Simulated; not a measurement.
Geometry relaxation, with input and output: SiO2 (part 1 of 3)

SiO2 (6 atoms in the cell), computed with DFT PBE, scalar-relativistic, plane waves, PAW, no spin polarisation.

The structure was made by swapping elements on the sites of another compound; it need not be a known phase. It belongs to a series of runs on one base structure; here: Zr -> Si on all its sites, cell and atoms relaxed.

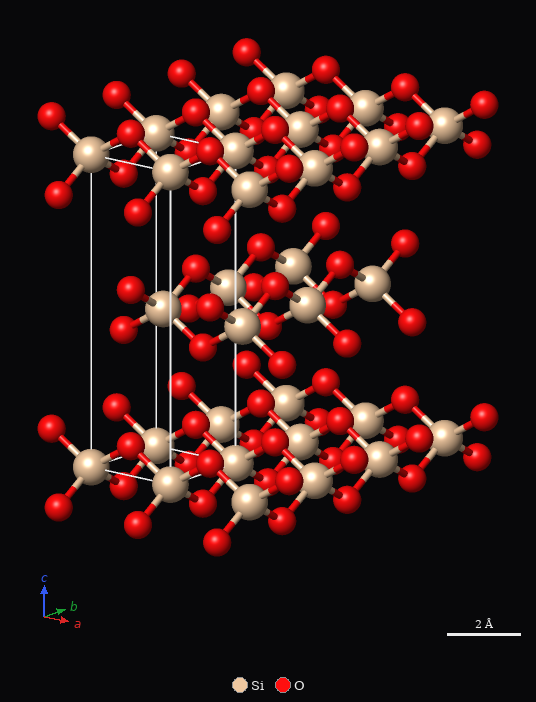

Fig. 1: The starting structure (ball-and-stick view of the cell of the calculation, repeated 2 × 3 × 1, seen at an oblique angle; bonded neighbours outside the cell are drawn too).

**Summary**

| quantity | value |
| --- | --- |
| outcome | converged |
| space group (tolerance 0.01 Å) | P4₂/nmc (137) |
| electrons treated | 32 |
| free energy | −3546.7015 eV |
| Fermi energy | 4.894 eV |
| gap on the k-point mesh | 5.03 eV |
| pressure | −0.03 GPa |
| final volume | 76.87 Å³ |
| largest force (length of the vector) at the end | 0.008 eV/Å |
| final cell | a = 2.837 Å, b = 2.837 Å, c = 9.553 Å, α = 90.00°, β = 90.00°, γ = 90.00° |
| hardware | 2 threads of Intel Xeon @ 2.90GHz (Ice Lake), 192 GiB of memory available, shared host |
| wall time | 36 s (CPU time 70 s) |
| peak memory | 0.44 GiB |

**The input**
```yaml
crystal:
  lattice:
    - [2.8398361318, 0.0, 0.0]
    - [0.0, 2.8398361318, 0.0]
    - [0.0, 0.0, 8.9904092527]
  atoms:
    - { symbol: Si, position: [0.0, 0.0, 0.0] }
    - { symbol: Si, position: [0.5, 0.5, 0.5] }
    - { symbol: O, position: [0.0, 0.5, 0.4049972235] }
    - { symbol: O, position: [0.0, 0.5, 0.9049972235] }
    - { symbol: O, position: [0.5, 0.0, 0.5950027765] }
    - { symbol: O, position: [0.5, 0.0, 0.0950027765] }
basis:
  ecutwfc: 420
kpoints:
  mp_grid: { grid: [8, 8, 4] }
hamiltonian:
  xc: pbe
scf:
  occupations: { method: gaussian, width: 0.02 }
output:
  forces: true
  stress: true
  eigenvalues: true
relax:
  adjacent_minimum: "off"
  f_tol: 0.01
  max_steps: 60
  cell: { stress_tol: 0.1 }
```

Launch command:
```bash
dft run input.yaml --threads 2 --pin off --max-ram 5120MiB --backend cpu --events-out ev --progress --plain --runs-dir out
```

**What the program printed**
```
Engine: dft, x86_64-unknown-linux-gnu
Pseudopotentials: kind: paw
Pseudopotential: Si, paw, valence charge 4, recommended cutoff 420 eV (normal), Si.paw
Pseudopotential: O, paw, valence charge 6, recommended cutoff 420 eV (normal), O.paw
Functional definition: PBE
  parameter kappa = 0.804
  parameter beta = 0.06672455060314922
  exchange = pbe_x(kappa = kappa, mu = beta*pi^2/3)
  correlation = pbe_c(beta = beta)
Crystal: 6 atoms, lattice volume = 72.505 Å³
Basis set: ecut = 420 eV, 1443 PW (Γ), exchange–correlation on 40×40×128 points (8 copies of the dense FFT grid, shifted against one another)
Bands: 22, of which v1, the nominal top of the filled ones, is band 16 counted from 1 (15 counted from 0)
Symmetry: 16 space group operations
Space group: P42/nmc (ITA 137), of the structure as read, at distance tolerance 4.2e-5 Å
k-points: 45 of 256
Non-local potential: Si, projectors of the file, l = 0: 2, l = 1: 2, l = 2: 2
Non-local potential: O, projectors of the file, l = 0: 2, l = 1: 2, l = 2: 1
PAW form: soft (Blöchl's): semilocal exchange-correlation on the pseudo side does not see the compensation charge
PAW one-centre angular grid: Si, 110 points (default); XC on 64 Gauss nodes
PAW one-centre angular grid: O, 110 points (default); XC on 64 Gauss nodes
Initial density: superposition of atomic densities (neutral atoms: chi_scale 0, normalization atom), corrected by the library's trained network
Initial wavefunctions: pseudopotential atomic-orbital guess
Functional: x = pbe(κ = 0.804, μ = 0.2195149727645171), c = pbe(β = 0.06672455060314922)
SCF iter   1: F=—  HF=-3546.692377 eV  |F-HF|=—  |Δ(HF+E_count)|=         —  Δρ=1.67e-3  dr2=1.83e-3  ethr=1.77e-3  ⟨swp⟩=6.8  Hψ=5740  notcnv=0
preconditioner: auto → Resta (q_TF=auto, 2.381 Å⁻¹)  ε∞=3.3  [insulator: Δε(μ)=4.989 eV  Ē_g=16.219 eV  σ=0.020 eV  W_gap=1.00  n_scr=18 (ndim 8)  ℏωp=24.7 eV  f_vac=0.128  D(μ)=0.00/eV (n_scr^D=0)  ε∞_Penn≈3.3]
SCF iter   2: F=—  HF=-3546.694052 eV  |F-HF|=—  |Δ(HF+E_count)|=   1.68e-3  Δρ=8.38e-4  dr2=3.36e-4  ethr=5.73e-6  ⟨swp⟩=2.5  Hψ=2300  notcnv=0  defer=83
SCF iter   3: F=—  HF=-3546.694475 eV  |F-HF|=—  |Δ(HF+E_count)|=   4.23e-4  Δρ=2.84e-4  dr2=4.85e-5  ethr=1.05e-6  ⟨swp⟩=2.1  Hψ=1590  notcnv=0  defer=83
SCF iter   4: F=—  HF=-3546.694155 eV  |F-HF|=—  |Δ(HF+E_count)|=   3.21e-4  Δρ=7.30e-5  dr2=5.45e-6  ethr=1.52e-7  ⟨swp⟩=2.0  Hψ=1440  notcnv=0  defer=83
SCF iter   5: F=—  HF=-3546.694156 eV  |F-HF|=—  |Δ(HF+E_count)|=   1.64e-6  Δρ=3.34e-5  dr2=5.23e-7  ethr=1.70e-8  ⟨swp⟩=2.1  Hψ=1435  notcnv=0  defer=83
SCF iter   6: F=-3546.694157 eV  HF=-3546.694157 eV  |F-HF|=1.80e-8  |Δ(HF+E_count)|=   7.51e-7  Δρ=4.63e-6  dr2=7.97e-9  ethr=3.13e-10  ⟨swp⟩=9.0  Hψ=4715  notcnv=0
SCF 1 converged in 6 iterations: F = -3546.694157 eV  dr2 = 7.97e-9
  greatest PAW one-centre occupation: 0.864 electrons in one spin orbital (limit 2), on the O atom at site 5 (counted from 0), in its partial waves of l = 0
relax step   1: F+E_penalty+E_count = -3546.69415695 eV  Δ(F+E_penalty+E_count) = +0.000e0 eV  max|allowed force component| = 1.302e-3 eV/Å  Δτ_max = 0.0000 Å  P = +0.191 GPa  Ω = 72.505 Å³  (6 SCF iters, dr2 threshold 1.00e-7 eV, accepted)
Crystal: 6 atoms, lattice volume = 73.448 Å³
Initial density: handed on by an earlier stage of this run
Initial wavefunctions: those handed on with the density
iter 1 solved again at ethr=5.46e-6 eV; its pass at ethr=3.10e-3 eV (dr2=1.75e-3 eV) is discarded
SCF iter   1: F=—  HF=-3546.692547 eV  |F-HF|=—  |Δ(HF+E_count)|=         —  Δρ=1.91e-3  dr2=1.72e-3  ethr=5.46e-6  ⟨swp⟩=2.1  Hψ=6165  notcnv=0
preconditioner: auto → Resta (q_TF=auto, 2.375 Å⁻¹)  ε∞=3.3  [insulator: Δε(μ)=4.993 eV  Ē_g=16.199 eV  σ=0.020 eV  W_gap=1.00  n_scr=18 (ndim 8)  ℏωp=24.5 eV  f_vac=0.141  D(μ)=0.00/eV (n_scr^D=0)  ε∞_Penn≈3.3]
SCF iter   2: F=—  HF=-3546.692365 eV  |F-HF|=—  |Δ(HF+E_count)|=   1.83e-4  Δρ=9.92e-4  dr2=2.71e-4  ethr=5.39e-6  ⟨swp⟩=2.7  Hψ=1669  notcnv=0
SCF iter   3: F=—  HF=-3546.692109 eV  |F-HF|=—  |Δ(HF+E_count)|=   2.56e-4  Δρ=3.26e-4  dr2=5.46e-5  ethr=8.46e-7  ⟨swp⟩=2.0  Hψ=1503  notcnv=0
SCF iter   4: F=—  HF=-3546.692139 eV  |F-HF|=—  |Δ(HF+E_count)|=   3.03e-5  Δρ=5.73e-5  dr2=2.74e-6  ethr=1.71e-7  ⟨swp⟩=2.7  Hψ=1751  notcnv=0
SCF iter   5: F=-3546.692143 eV  HF=-3546.692143 eV  |F-HF|=7.37e-8  |Δ(HF+E_count)|=   3.62e-6  Δρ=8.30e-6  dr2=5.22e-8  ethr=1.87e-9  ⟨swp⟩=7.0  Hψ=4742  notcnv=0
SCF 2 converged in 5 iterations: F = -3546.692143 eV  dr2 = 5.22e-8
  greatest PAW one-centre occupation: 0.863 electrons in one spin orbital (limit 2), on the O atom at site 4 (counted from 0), in its partial waves of l = 0
relax step   2: F+E_penalty+E_count = -3546.69214265 eV  Δ(F+E_penalty+E_count) = +2.014e-3 eV  max|allowed force component| = 8.986e-3 eV/Å  Δτ_max = 0.0111 Å  P = +0.017 GPa  Ω = 73.448 Å³  energy of the carried Pulay correction = -3.960e-3 eV  (5 SCF iters, dr2 threshold 6.00e-7 eV, accepted)
Crystal: 6 atoms, lattice volume = 73.862 Å³
iter 1 solved again at ethr=1.33e-6 eV; its pass at ethr=3.10e-3 eV (dr2=4.25e-4 eV) is discarded
SCF iter   1: F=—  HF=-3546.690993 eV  |F-HF|=—  |Δ(HF+E_count)|=         —  Δρ=8.46e-4  dr2=3.35e-4  ethr=1.33e-6  ⟨swp⟩=2.2  Hψ=5926  notcnv=0
preconditioner: auto → Resta (q_TF=auto, 2.373 Å⁻¹)  ε∞=3.3  [insulator: Δε(μ)=5.003 eV  Ē_g=16.195 eV  σ=0.020 eV  W_gap=1.00  n_scr=18 (ndim 8)  ℏωp=24.4 eV  f_vac=0.146  D(μ)=0.00/eV (n_scr^D=0)  ε∞_Penn≈3.3]
SCF iter   2: F=—  HF=-3546.690966 eV  |F-HF|=—  |Δ(HF+E_count)|=   2.70e-5  Δρ=4.43e-4  dr2=5.54e-5  ethr=1.05e-6  ⟨swp⟩=2.5  Hψ=1614  notcnv=0
SCF iter   3: F=—  HF=-3546.690651 eV  |F-HF|=—  |Δ(HF+E_count)|=   3.15e-4  Δρ=1.45e-4  dr2=1.15e-5  ethr=1.73e-7  ⟨swp⟩=2.1  Hψ=1518  notcnv=0
SCF iter   4: F=—  HF=-3546.690658 eV  |F-HF|=—  |Δ(HF+E_count)|=   6.59e-6  Δρ=2.64e-5  dr2=6.07e-7  ethr=3.59e-8  ⟨swp⟩=2.6  Hψ=1742  notcnv=0
SCF iter   5: F=-3546.690658 eV  HF=-3546.690658 eV  |F-HF|=1.45e-8  |Δ(HF+E_count)|=   7.62e-7  Δρ=3.90e-6  dr2=1.03e-8  ethr=4.05e-10  ⟨swp⟩=6.5  Hψ=4591  notcnv=0
SCF 3 converged in 5 iterations: F = -3546.690658 eV  dr2 = 1.03e-8
  greatest PAW one-centre occupation: 0.864 electrons in one spin orbital (limit 2), on the O atom at site 4 (counted from 0), in its partial waves of l = 0
relax step   3: F+E_penalty+E_count = -3546.69065832 eV  Δ(F+E_penalty+E_count) = +1.484e-3 eV  max|allowed force component| = 1.378e-2 eV/Å  Δτ_max = 0.0049 Å  P = -0.007 GPa  Ω = 73.862 Å³  energy of the carried Pulay correction = -5.695e-3 eV  (5 SCF iters, dr2 threshold 1.30e-7 eV, accepted)
Crystal: 6 atoms, lattice volume = 73.869 Å³
iter 1 solved again at ethr=7.88e-8 eV; its pass at ethr=3.10e-3 eV (dr2=2.52e-5 eV) is discarded
SCF iter   1: F=—  HF=-3546.691002 eV  |F-HF|=—  |Δ(HF+E_count)|=         —  Δρ=2.30e-4  dr2=2.92e-5  ethr=7.88e-8  ⟨swp⟩=2.2  Hψ=5457  notcnv=0
preconditioner: auto → Resta (q_TF=auto, 2.373 Å⁻¹)  ε∞=3.3  [insulator: Δε(μ)=5.002 eV  Ē_g=16.191 eV  σ=0.020 eV  W_gap=1.00  n_scr=18 (ndim 8)  ℏωp=24.4 eV  f_vac=0.142  D(μ)=0.00/eV (n_scr^D=0)  ε∞_Penn≈3.3]
SCF iter   2: F=—  HF=-3546.690658 eV  |F-HF|=—  |Δ(HF+E_count)|=   3.44e-4  Δρ=8.40e-5  dr2=5.27e-6  ethr=7.88e-8  ⟨swp⟩=2.0  Hψ=1508  notcnv=0
SCF iter   3: F=—  HF=-3546.690656 eV  |F-HF|=—  |Δ(HF+E_count)|=   1.60e-6  Δρ=2.57e-5  dr2=4.68e-7  ethr=1.65e-8  ⟨swp⟩=2.0  Hψ=1504  notcnv=0
SCF iter   4: F=—  HF=-3546.690656 eV  |F-HF|=—  |Δ(HF+E_count)|=   8.05e-8  Δρ=6.70e-6  dr2=2.71e-8  ethr=1.46e-9  ⟨swp⟩=2.0  Hψ=1495  notcnv=0
SCF iter   5: F=-3546.690656 eV  HF=-3546.690656 eV  |F-HF|=9.75e-10  |Δ(HF+E_count)|=   1.27e-8  Δρ=1.05e-6  dr2=7.82e-10  ethr=3.71e-11  ⟨swp⟩=4.5  Hψ=3566  notcnv=0
SCF 4 converged in 5 iterations: F = -3546.690656 eV  dr2 = 7.82e-10
relax step   4: F+E_penalty+E_count = -3546.69065590 eV  Δ(F+E_penalty+E_count) = +2.424e-6 eV  max|allowed force component| = 7.366e-3 eV/Å  Δτ_max = 0.0009 Å  P = -0.122 GPa  Ω = 73.869 Å³  energy of the carried Pulay correction = -5.725e-3 eV  (5 SCF iters, dr2 threshold 1.19e-8 eV, accepted)
Crystal: 6 atoms, lattice volume = 73.808 Å³
iter 1 solved again at ethr=6.33e-8 eV; its pass at ethr=3.10e-3 eV (dr2=2.03e-5 eV) is discarded
SCF iter   1: F=—  HF=-3546.691252 eV  |F-HF|=—  |Δ(HF+E_count)|=         —  Δρ=1.70e-4  dr2=1.74e-5  ethr=6.33e-8  ⟨swp⟩=2.2  Hψ=5571  notcnv=0
preconditioner: auto → Resta (q_TF=auto, 2.374 Å⁻¹)  ε∞=3.3  [insulator: Δε(μ)=5.015 eV  Ē_g=16.202 eV  σ=0.020 eV  W_gap=1.00  n_scr=18 (ndim 8)  ℏωp=24.5 eV  f_vac=0.142  D(μ)=0.00/eV (n_scr^D=0)  ε∞_Penn≈3.3]
SCF iter   2: F=—  HF=-3546.690912 eV  |F-HF|=—  |Δ(HF+E_count)|=   3.41e-4  Δρ=6.18e-5  dr2=1.98e-6  ethr=5.45e-8  ⟨swp⟩=2.0  Hψ=1508  notcnv=0
SCF iter   3: F=—  HF=-3546.690911 eV  |F-HF|=—  |Δ(HF+E_count)|=   4.02e-7  Δρ=2.72e-5  dr2=4.84e-7  ethr=6.20e-9  ⟨swp⟩=2.0  Hψ=1407  notcnv=0
SCF iter   4: F=-3546.690911 eV  HF=-3546.690911 eV  |F-HF|=8.44e-9  |Δ(HF+E_count)|=   4.24e-8  Δρ=4.26e-6  dr2=1.03e-8  ethr=1.87e-10  ⟨swp⟩=3.1  Hψ=4066  notcnv=0
SCF 5 converged in 4 iterations: F = -3546.690911 eV  dr2 = 1.03e-8
relax step   5: F+E_penalty+E_count = -3546.69091132 eV  Δ(F+E_penalty+E_count) = -2.554e-4 eV  max|allowed force component| = 1.315e-3 eV/Å  Δτ_max = 0.0001 Å  P = +0.045 GPa  Ω = 73.808 Å³  energy of the carried Pulay correction = -5.487e-3 eV  (4 SCF iters, dr2 threshold 5.97e-8 eV, accepted)
Initial wavefunctions: pseudopotential atomic-orbital guess (no wavefunctions were taken with the density)
iter 1 solved again at ethr=3.90e-7 eV; its pass at ethr=3.10e-3 eV (dr2=1.25e-4 eV) is discarded
SCF iter   1: F=—  HF=-3546.698147 eV  |F-HF|=—  |Δ(HF+E_count)|=         —  Δρ=2.40e-4  dr2=5.44e-6  ethr=3.90e-7  ⟨swp⟩=3.0  Hψ=8494  notcnv=0
preconditioner: auto → Resta (q_TF=auto, 2.374 Å⁻¹)  ε∞=3.3  [insulator: Δε(μ)=5.015 eV  Ē_g=16.201 eV  σ=0.020 eV  W_gap=1.00  n_scr=18 (ndim 8)  ℏωp=24.5 eV  f_vac=0.142  D(μ)=0.00/eV (n_scr^D=0)  ε∞_Penn≈3.3]
SCF iter   2: F=—  HF=-3546.697898 eV  |F-HF|=—  |Δ(HF+E_count)|=   2.49e-4  Δρ=1.18e-4  dr2=1.32e-6  ethr=1.70e-8  ⟨swp⟩=2.0  Hψ=1682  notcnv=0
SCF iter   3: F=—  HF=-3546.697934 eV  |F-HF|=—  |Δ(HF+E_count)|=   3.60e-5  Δρ=3.15e-5  dr2=1.11e-7  ethr=4.11e-9  ⟨swp⟩=2.9  Hψ=1875  notcnv=0
SCF iter   4: F=—  HF=-3546.697936 eV  |F-HF|=—  |Δ(HF+E_count)|=   1.97e-6  Δρ=2.38e-6  dr2=1.88e-9  ethr=3.46e-10  ⟨swp⟩=2.0  Hψ=1710  notcnv=0
SCF iter   5: F=-3546.697936 eV  HF=-3546.697936 eV  |F-HF|=1.66e-10  |Δ(HF+E_count)|=   4.46e-9  Δρ=3.56e-7  dr2=9.18e-11  ethr=1.00e-12  ⟨swp⟩=5.4  Hψ=3953  notcnv=0
SCF 6 converged in 5 iterations: F = -3546.697936 eV  dr2 = 9.18e-11
relax step   6: F+E_penalty+E_count = -3546.69793605 eV  Δ(F+E_penalty+E_count) = -7.025e-3 eV  max|allowed force component| = 8.059e-4 eV/Å  Δτ_max = 0.0000 Å  P = +0.208 GPa  Ω = 73.808 Å³  stress off target by 3.31e-1 GPa  SCF on the basis re-selected at this cell (its energy is not comparable with the rows above)  (5 SCF iters)
basis re-selected at this cell: Δ(F+E_penalty+E_count) = -7.025e-3 eV, ΔP = +0.163 GPa vs the last step (what re-selecting the basis moved, of the pressure what is left beyond the Pulay correction that the steps carried, after the strain that the cell walked since its last selection, with what the two solves' SCF thresholds leave and, on support functions, any second-order correction that the steps lacked; it is no measure of the basis error at this ecutwfc). This SCF's stress stands 3.31e-1 GPa from its target on what of the cell is left free (relax.cell.stress_tol is 1.00e-1 GPa) and its largest allowed force component is 8.06e-4 eV/Å (relax.f_tol is 1.00e-2 eV/Å): not within both, so this SCF does not close the relaxation
Crystal: 6 atoms, lattice volume = 74.553 Å³
Basis set: ecut = 420 eV, 1475 PW (Γ), exchange–correlation on 40×40×128 points (8 copies of the dense FFT grid, shifted against one another)
iter 1 solved again at ethr=3.28e-6 eV; its pass at ethr=3.10e-3 eV (dr2=1.05e-3 eV) is discarded
SCF iter   1: F=—  HF=-3546.696190 eV  |F-HF|=—  |Δ(HF+E_count)|=         —  Δρ=1.46e-3  dr2=1.06e-3  ethr=3.28e-6  ⟨swp⟩=2.0  Hψ=6026  notcnv=0
preconditioner: auto → Resta (q_TF=auto, 2.370 Å⁻¹)  ε∞=3.3  [insulator: Δε(μ)=5.013 eV  Ē_g=16.178 eV  σ=0.020 eV  W_gap=1.00  n_scr=18 (ndim 8)  ℏωp=24.3 eV  f_vac=0.157  D(μ)=0.00/eV (n_scr^D=0)  ε∞_Penn≈3.3]
SCF iter   2: F=—  HF=-3546.696070 eV  |F-HF|=—  |Δ(HF+E_count)|=   1.21e-4  Δρ=7.50e-4  dr2=1.60e-4  ethr=3.28e-6  ⟨swp⟩=2.6  Hψ=1663  notcnv=0
SCF iter   3: F=—  HF=-3546.695806 eV  |F-HF|=—  |Δ(HF+E_count)|=   2.64e-4  Δρ=2.62e-4  dr2=3.56e-5  ethr=5.01e-7  ⟨swp⟩=1.8  Hψ=1427  notcnv=0
SCF iter   4: F=—  HF=-3546.695825 eV  |F-HF|=—  |Δ(HF+E_count)|=   1.92e-5  Δρ=4.31e-5  dr2=1.50e-6  ethr=1.11e-7  ⟨swp⟩=2.8  Hψ=1784  notcnv=0
SCF iter   5: F=-3546.695827 eV  HF=-3546.695827 eV  |F-HF|=4.54e-8  |Δ(HF+E_count)|=   1.94e-6  Δρ=6.11e-6  dr2=2.86e-8  ethr=8.57e-10  ⟨swp⟩=7.0  Hψ=4778  notcnv=0
SCF 7 converged in 5 iterations: F = -3546.695827 eV  dr2 = 2.86e-8
relax step   7: F+E_penalty+E_count = -3546.69582724 eV  Δ(F+E_penalty+E_count) = +2.109e-3 eV  max|allowed force component| = 7.200e-4 eV/Å  Δτ_max = 0.0081 Å  P = +0.036 GPa  Ω = 74.553 Å³  energy of the carried Pulay correction = -3.079e-3 eV  (5 SCF iters, dr2 threshold 2.74e-7 eV, accepted)
Crystal: 6 atoms, lattice volume = 74.834 Å³
Basis set: ecut = 420 eV, 1483 PW (Γ), exchange–correlation on 40×40×128 points (8 copies of the dense FFT grid, shifted against one another)
iter 1 solved again at ethr=5.85e-7 eV; its pass at ethr=3.10e-3 eV (dr2=1.87e-4 eV) is discarded
```
